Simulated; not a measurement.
**CH₆MoN₂O₂: a few steps of dynamics**

Aim: follow CH₆MoN₂O₂ for 50 steps with a Langevin thermostat (1500 K) and see how far bonds stretch and how energy moves between motion and potential.

Method: revPBE/def2-SVP; program: unnamed code, Gaussian basis.

## Step 1: The relaxed structure

The structure was relaxed beforehand with PBE0-D4 in a triple-zeta def2 set. Mo takes the def2 core potential; no spin-orbit term is included.

12 atoms, charge 0, spin multiplicity 1.

Atoms are counted from 1 here; the program's logs count them from 0.

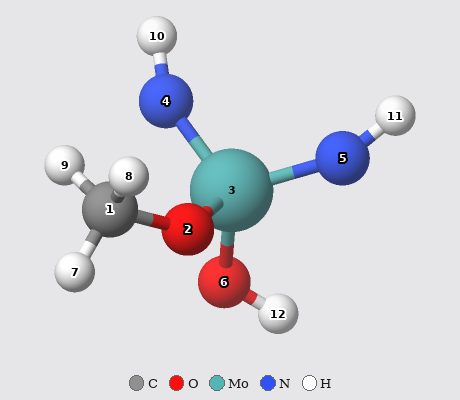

The structure; carbon grey, oxygen red, molybdenum teal, nitrogen blue, hydrogen white; atoms are numbered from 1 in the order of the file.

Coordinates:

```mol
CH6MoN2O2
  3D, bonds by distance, orders not assigned

 12 11  0  0  0  0  0  0  0  0999 V2000
   -1.2182   -0.7434   -1.6357 C   0  0
   -0.0226   -0.7498   -0.9027 O   0  0
    0.6097    0.2762    0.5270 Mo  0  0
   -0.6995    1.2292    1.1313 N   0  0
    1.2154   -0.7902    1.7425 N   0  0
    1.9888    1.4614   -0.0098 O   0  0
   -0.9863   -0.6396   -2.7000 H   0  0
   -1.7462   -1.6904   -1.4848 H   0  0
   -1.8719    0.0811   -1.3340 H   0  0
   -1.3431    1.5174    1.8554 H   0  0
    1.2538   -1.2390    2.6459 H   0  0
    2.8973    1.2317    0.1989 H   0  0
  1  2  8  0
  2  3  8  0
  3  4  8  0
  3  5  8  0
  3  6  8  0
  1  7  8  0
  1  8  8  0
  1  9  8  0
  4 10  8  0
  5 11  8  0
  6 12  8  0
M  END
```

## Step 2: Dynamics

in.yaml

```yaml
crystal:
  periodic: [false, false, false]
  atoms:
    - {symbol: C, position_ang: [-1.218183, -0.743409, -1.635662]}
    - {symbol: O, position_ang: [-0.022624, -0.749820, -0.902695]}
    - {symbol: Mo, position_ang: [0.609675, 0.276218, 0.527042]}
    - {symbol: N, position_ang: [-0.699502, 1.229249, 1.131332]}
    - {symbol: N, position_ang: [1.215413, -0.790164, 1.742466]}
    - {symbol: O, position_ang: [1.988841, 1.461422, -0.009813]}
    - {symbol: H, position_ang: [-0.986300, -0.639632, -2.699997]}
    - {symbol: H, position_ang: [-1.746168, -1.690426, -1.484844]}
    - {symbol: H, position_ang: [-1.871875, 0.081149, -1.333955]}
    - {symbol: H, position_ang: [-1.343118, 1.517374, 1.855372]}
    - {symbol: H, position_ang: [1.253756, -1.238976, 2.645943]}
    - {symbol: H, position_ang: [2.897287, 1.231715, 0.198909]}
basis:
  gaussian: {orbitals: def2-SVP}
magnetization: {spin_polarized: true, initial_magnetization: 0}
hamiltonian: {xc: {name: revPBE}}
md: {timestep: 1 fs, n_steps: 50, ensemble: nvt_langevin, temperature: 1500, initial_velocities: maxwell_boltzmann, friction: 0.01, seed: 990}
```

Command:

```
> dft run in.yaml --threads 4 --pin off --events-out ev --progress --plain --max-ram 11315MiB
```

What it wrote:

```text
Functional definition: revPBE
  name "revPBE"
  cite "Zhang & Yang, Phys. Rev. Lett. 80, 890 (1998) doi:10.1103/PhysRevLett.80.890"
  cite "Perdew, Burke & Ernzerhof, Phys. Rev. Lett. 77, 3865 (1996) doi:10.1103/PhysRevLett.77.3865"
  parameter kappa = 1.245
  parameter beta = 0.06672455060314922
  exchange = pbe_x(kappa = kappa, mu = beta*pi^2/3)
  correlation = pbe_c(beta = beta)
1439 factors; their error is unknown
mean field evaluation 1: about -10033.6893 eV, gradient 8.3e1 eV
mean field evaluation 2: about -9825.4960 eV, gradient 2.1e2 eV
mean field evaluation 4: about -10058.7055 eV, gradient 2.1e1 eV
mean field evaluation 8: about -10060.3882 eV, gradient 2.0e0 eV
mean field evaluation 16: about -10060.3520 eV, gradient 8.9e-3 eV
mean field -10060.35201159 eV, -369.7111172744 hartree, gradient 4.6e-5 eV, S^2 0.000000; 0 other end points of the search recorded, 0 dependent functions left out
the calculation of the forces begins
reference -10060.35210229 eV, -369.7111206075 hartree; 28, 28 occupied and 103, 103 virtual orbitals, 1439 factors
md step     0: t =     0.00 fs  T =  1375.0 K  F+E_penalty+E_count = -10060.35201159 eV  E_kin = 2.132790 eV  (37 SCF iters)
these checks for a lower state are left out or cut short: starts, cluster_reference, orbital_swaps, neighbouring_geometries, increment
1439 factors; their error is unknown
mean field -10060.03272701 eV, -369.6993837825 hartree, gradient 2.2e-5 eV, S^2 0.000000; 0 other end points of the search recorded, 0 dependent functions left out
the calculation of the forces begins
reference -10060.03281801 eV, -369.6993871267 hartree; 28, 28 occupied and 103, 103 virtual orbitals, 1439 factors
md step     1: t =     1.00 fs  T =  1208.5 K  F+E_penalty+E_count = -10060.03272701 eV  E_kin = 1.874525 eV  (37 SCF iters)
these checks for a lower state are left out or cut short: starts, cluster_reference, orbital_swaps, neighbouring_geometries, increment
1439 factors; their error is unknown
mean field evaluation 32: about -10059.7646 eV, gradient 1.5e-1 eV
mean field -10059.76478745 eV, -369.6895371854 hartree, gradient 1.3e-5 eV, S^2 0.000000; 0 other end points of the search recorded, 0 dependent functions left out
the calculation of the forces begins
reference -10059.76487839 eV, -369.6895405273 hartree; 28, 28 occupied and 103, 103 virtual orbitals, 1439 factors
md step     2: t =     2.00 fs  T =   921.9 K  F+E_penalty+E_count = -10059.76478745 eV  E_kin = 1.429948 eV  (37 SCF iters)
[... from here on, the SCF cycles and remarks between the steps are left out ...]
md step     3: t =     3.00 fs  T =   983.5 K  F+E_penalty+E_count = -10059.89763360 eV  E_kin = 1.525537 eV  (38 SCF iters)
md step     4: t =     4.00 fs  T =  1153.9 K  F+E_penalty+E_count = -10059.97016884 eV  E_kin = 1.789831 eV  (37 SCF iters)
md step     5: t =     5.00 fs  T =  1033.0 K  F+E_penalty+E_count = -10059.68793963 eV  E_kin = 1.602374 eV  (37 SCF iters)
md step     6: t =     6.00 fs  T =   845.2 K  F+E_penalty+E_count = -10059.36803185 eV  E_kin = 1.310956 eV  (38 SCF iters)
md step     7: t =     7.00 fs  T =   786.4 K  F+E_penalty+E_count = -10059.24297790 eV  E_kin = 1.219742 eV  (37 SCF iters)
md step     8: t =     8.00 fs  T =   838.7 K  F+E_penalty+E_count = -10059.31166881 eV  E_kin = 1.300848 eV  (37 SCF iters)
md step     9: t =     9.00 fs  T =   928.9 K  F+E_penalty+E_count = -10059.41056419 eV  E_kin = 1.440909 eV  (38 SCF iters)
md step    10: t =    10.00 fs  T =   907.0 K  F+E_penalty+E_count = -10059.34383590 eV  E_kin = 1.406807 eV  (38 SCF iters)
md step    11: t =    11.00 fs  T =   863.5 K  F+E_penalty+E_count = -10059.28387411 eV  E_kin = 1.339465 eV  (38 SCF iters)
md step    12: t =    12.00 fs  T =   888.8 K  F+E_penalty+E_count = -10059.36989819 eV  E_kin = 1.378670 eV  (39 SCF iters)
md step    13: t =    13.00 fs  T =   892.6 K  F+E_penalty+E_count = -10059.38779301 eV  E_kin = 1.384538 eV  (40 SCF iters)
md step    14: t =    14.00 fs  T =   753.2 K  F+E_penalty+E_count = -10059.27805989 eV  E_kin = 1.168294 eV  (39 SCF iters)
md step    15: t =    15.00 fs  T =   744.3 K  F+E_penalty+E_count = -10059.21883149 eV  E_kin = 1.154554 eV  (39 SCF iters)
md step    16: t =    16.00 fs  T =   772.7 K  F+E_penalty+E_count = -10059.23472643 eV  E_kin = 1.198537 eV  (39 SCF iters)
md step    17: t =    17.00 fs  T =   734.9 K  F+E_penalty+E_count = -10059.23842492 eV  E_kin = 1.139901 eV  (39 SCF iters)
md step    18: t =    18.00 fs  T =   739.2 K  F+E_penalty+E_count = -10059.24221273 eV  E_kin = 1.146665 eV  (41 SCF iters)
md step    19: t =    19.00 fs  T =   743.1 K  F+E_penalty+E_count = -10059.30400316 eV  E_kin = 1.152692 eV  (43 SCF iters)
md step    20: t =    20.00 fs  T =   813.6 K  F+E_penalty+E_count = -10059.41711788 eV  E_kin = 1.262026 eV  (40 SCF iters)
md step    21: t =    21.00 fs  T =   820.1 K  F+E_penalty+E_count = -10059.47978516 eV  E_kin = 1.272104 eV  (40 SCF iters)
md step    22: t =    22.00 fs  T =   884.6 K  F+E_penalty+E_count = -10059.48447139 eV  E_kin = 1.372104 eV  (39 SCF iters)
md step    23: t =    23.00 fs  T =   744.9 K  F+E_penalty+E_count = -10059.30628528 eV  E_kin = 1.155468 eV  (40 SCF iters)
md step    24: t =    24.00 fs  T =   570.3 K  F+E_penalty+E_count = -10059.02231485 eV  E_kin = 0.884567 eV  (39 SCF iters)
md step    25: t =    25.00 fs  T =   654.4 K  F+E_penalty+E_count = -10059.00033261 eV  E_kin = 1.015069 eV  (39 SCF iters)
md step    26: t =    26.00 fs  T =   698.3 K  F+E_penalty+E_count = -10059.11060490 eV  E_kin = 1.083116 eV  (40 SCF iters)
md step    27: t =    27.00 fs  T =   713.3 K  F+E_penalty+E_count = -10059.09206993 eV  E_kin = 1.106420 eV  (39 SCF iters)
md step    28: t =    28.00 fs  T =   728.2 K  F+E_penalty+E_count = -10059.00248176 eV  E_kin = 1.129471 eV  (38 SCF iters)
md step    29: t =    29.00 fs  T =   735.0 K  F+E_penalty+E_count = -10058.91963422 eV  E_kin = 1.139996 eV  (38 SCF iters)
md step    30: t =    30.00 fs  T =   622.6 K  F+E_penalty+E_count = -10058.83635797 eV  E_kin = 0.965688 eV  (40 SCF iters)
md step    31: t =    31.00 fs  T =   527.2 K  F+E_penalty+E_count = -10058.78113332 eV  E_kin = 0.817675 eV  (39 SCF iters)
md step    32: t =    32.00 fs  T =   661.6 K  F+E_penalty+E_count = -10058.86856449 eV  E_kin = 1.026287 eV  (41 SCF iters)
md step    33: t =    33.00 fs  T =   777.9 K  F+E_penalty+E_count = -10058.99935774 eV  E_kin = 1.206574 eV  (38 SCF iters)
md step    34: t =    34.00 fs  T =   784.2 K  F+E_penalty+E_count = -10058.96561388 eV  E_kin = 1.216350 eV  (38 SCF iters)
md step    35: t =    35.00 fs  T =   632.4 K  F+E_penalty+E_count = -10058.72456689 eV  E_kin = 0.980872 eV  (39 SCF iters)
md step    36: t =    36.00 fs  T =   512.3 K  F+E_penalty+E_count = -10058.53820341 eV  E_kin = 0.794694 eV  (39 SCF iters)
md step    37: t =    37.00 fs  T =   629.1 K  F+E_penalty+E_count = -10058.60101734 eV  E_kin = 0.975821 eV  (39 SCF iters)
md step    38: t =    38.00 fs  T =   737.7 K  F+E_penalty+E_count = -10058.79569442 eV  E_kin = 1.144306 eV  (39 SCF iters)
md step    39: t =    39.00 fs  T =   833.8 K  F+E_penalty+E_count = -10058.92018902 eV  E_kin = 1.293256 eV  (38 SCF iters)
md step    40: t =    40.00 fs  T =   847.5 K  F+E_penalty+E_count = -10058.89725801 eV  E_kin = 1.314509 eV  (37 SCF iters)
md step    41: t =    41.00 fs  T =   769.7 K  F+E_penalty+E_count = -10058.88035241 eV  E_kin = 1.193968 eV  (37 SCF iters)
md step    42: t =    42.00 fs  T =   852.8 K  F+E_penalty+E_count = -10058.99620989 eV  E_kin = 1.322812 eV  (39 SCF iters)
md step    43: t =    43.00 fs  T =   947.4 K  F+E_penalty+E_count = -10059.20429568 eV  E_kin = 1.469580 eV  (38 SCF iters)
md step    44: t =    44.00 fs  T =  1076.4 K  F+E_penalty+E_count = -10059.39192165 eV  E_kin = 1.669553 eV  (37 SCF iters)
md step    45: t =    45.00 fs  T =  1070.0 K  F+E_penalty+E_count = -10059.42279659 eV  E_kin = 1.659760 eV  (37 SCF iters)
md step    46: t =    46.00 fs  T =   966.5 K  F+E_penalty+E_count = -10059.27235144 eV  E_kin = 1.499213 eV  (37 SCF iters)
md step    47: t =    47.00 fs  T =   868.4 K  F+E_penalty+E_count = -10059.10909209 eV  E_kin = 1.347063 eV  (37 SCF iters)
md step    48: t =    48.00 fs  T =   959.7 K  F+E_penalty+E_count = -10059.10948128 eV  E_kin = 1.488544 eV  (37 SCF iters)
md step    49: t =    49.00 fs  T =  1046.6 K  F+E_penalty+E_count = -10059.22983651 eV  E_kin = 1.623365 eV  (37 SCF iters)
these checks for a lower state are left out or cut short: starts, cluster_reference, orbital_swaps, neighbouring_geometries, increment
1439 factors; their error is unknown
mean field -10059.30535369 eV, -369.6726533059 hartree, gradient 2.2e-5 eV, S^2 0.000000; 0 other end points of the search recorded, 0 dependent functions left out
the calculation of the forces begins
reference -10059.30544307 eV, -369.6726565907 hartree; 28, 28 occupied and 103, 103 virtual orbitals, 1439 factors
1439 factors; their error is unknown
mean field evaluation 448: about -10059.3054 eV, gradient 6.8e-5 eV
mean field -10059.30535369 eV, -369.6726533059 hartree, gradient 2.7e-5 eV, S^2 0.000000; 1 other end points of the search recorded, 0 dependent functions left out
the calculation of the forces begins
reference -10059.30544307 eV, -369.6726565907 hartree; 28, 28 occupied and 103, 103 virtual orbitals, 1439 factors
md step    50: t =    50.00 fs  T =  1127.6 K  F+E_penalty+E_count = -10059.30535369 eV  E_kin = 1.749082 eV  (40 SCF iters)
Total energy: -10059.30544307 eV, -369.6726565907 hartree
Atom 0 at    -1.124925    -0.663708    -1.523715 Å, force    -0.901682    -0.705824    -1.202381 eV/Å
Atom 1 at     0.020132    -0.819331    -0.764539 Å, force     0.899159    -1.284818    -1.692899 eV/Å
Atom 2 at     0.640207     0.301568     0.521513 Å, force     1.238502     0.279948     0.830652 eV/Å
Atom 3 at    -0.713987     1.359011     0.682354 Å, force    -0.468568     1.215949     0.393826 eV/Å
Atom 4 at     0.764850    -0.781964     1.886907 Å, force     0.937329    -0.715095     2.053297 eV/Å
Atom 5 at     2.080570     1.539630     0.015490 Å, force     0.122678    -0.736672    -0.387349 eV/Å
Atom 6 at    -1.045340    -0.577383    -2.626673 Å, force     1.213355    -0.077037    -0.420518 eV/Å
Atom 7 at    -1.678630    -1.657945    -1.477447 Å, force    -0.598252     1.165837     0.623323 eV/Å
Atom 8 at    -1.489011     0.355601    -1.291934 Å, force    -1.423108    -0.397795     0.465894 eV/Å
Atom 9 at    -1.311713     1.794325     1.376601 Å, force    -0.710442     0.096056     0.377993 eV/Å
Atom 10 at     0.911013    -1.300549     2.813317 Å, force    -0.336889     0.936958    -1.490059 eV/Å
Atom 11 at     2.663125     1.164461    -0.686885 Å, force     0.027918     0.222492     0.448222 eV/Å
Dipole moment:    -0.136483    -0.197477    -0.103504 e Å
```

It took 4.1 min on 4 threads of AMD EPYC 7R43, shared host.

## Step 3: Frames and traces

One row in 4; energies are counted from the first frame:

```
time (fs)  T (K)  potential (meV)  Mo3–O6 (Å)
      0.0   1375              0.0       1.896
      4.0   1154            381.8       1.832
      8.0    839           1040.3       1.794
     12.0    889            982.1       1.819
     16.0    773           1117.3       1.870
     20.0    814            934.9       1.933
     24.0    570           1329.7       1.989
     28.0    728           1349.5       2.046
     32.0    662           1483.4       2.087
     36.0    512           1813.8       2.116
     40.0    847           1454.8       2.114
     44.0   1076            960.1       2.072
     48.0    960           1242.5       2.006
```

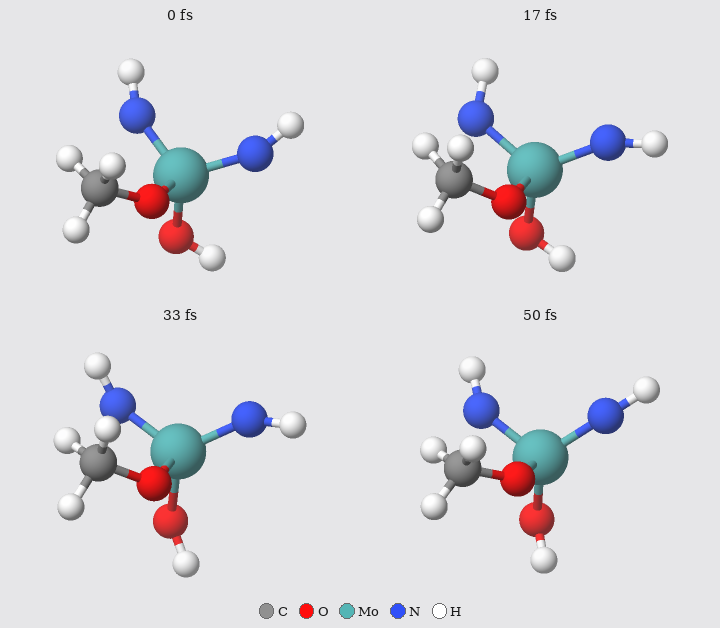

Four frames; sticks are those of the first frame.

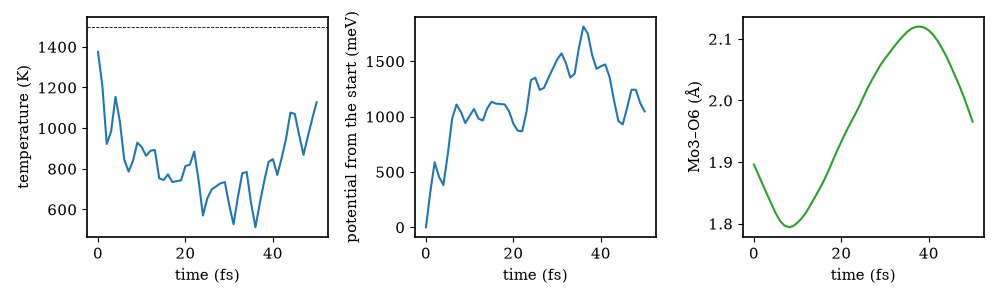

Temperature (the set value dashed), potential energy and the bond that swings most.

Positions (Å) and forces (eV/Å) at 50.0 fs:

```xyz
12

C    -1.125   -0.664   -1.524   -0.902   -0.706   -1.202
O     0.020   -0.819   -0.765    0.899   -1.285   -1.693
Mo    0.640    0.302    0.522    1.239    0.280    0.831
N    -0.714    1.359    0.682   -0.469    1.216    0.394
N     0.765   -0.782    1.887    0.937   -0.715    2.053
O     2.081    1.540    0.015    0.123   -0.737   -0.387
H    -1.045   -0.577   -2.627    1.213   -0.077   -0.421
H    -1.679   -1.658   -1.477   -0.598    1.166    0.623
H    -1.489    0.356   -1.292   -1.423   -0.398    0.466
H    -1.312    1.794    1.377   -0.710    0.096    0.378
H     0.911   -1.301    2.813   -0.337    0.937   -1.490
H     2.663    1.164   -0.687    0.028    0.222    0.448
```

## Step 4: Outcome

```
                         quantity                           value
                           length              50 steps of 1.0 fs
temperature, first and last frame                    1375, 1128 K
         temperature, second half  mean 799 K, from 512 to 1128 K
           swing of the potential                        1814 meV
                  range of Mo3–O6                1.794 to 2.120 Å
```

What this shows: From 1375 K at the start the temperature swings between 512 and 1375 K: with 12 atoms it has no steady value yet; energy flows between kinetic and potential parts, and any thermostat adds or takes heat. Mo3–O6 swings most, by 0.33 Å; no bond breaks. A run of 50 fs gives no averages.
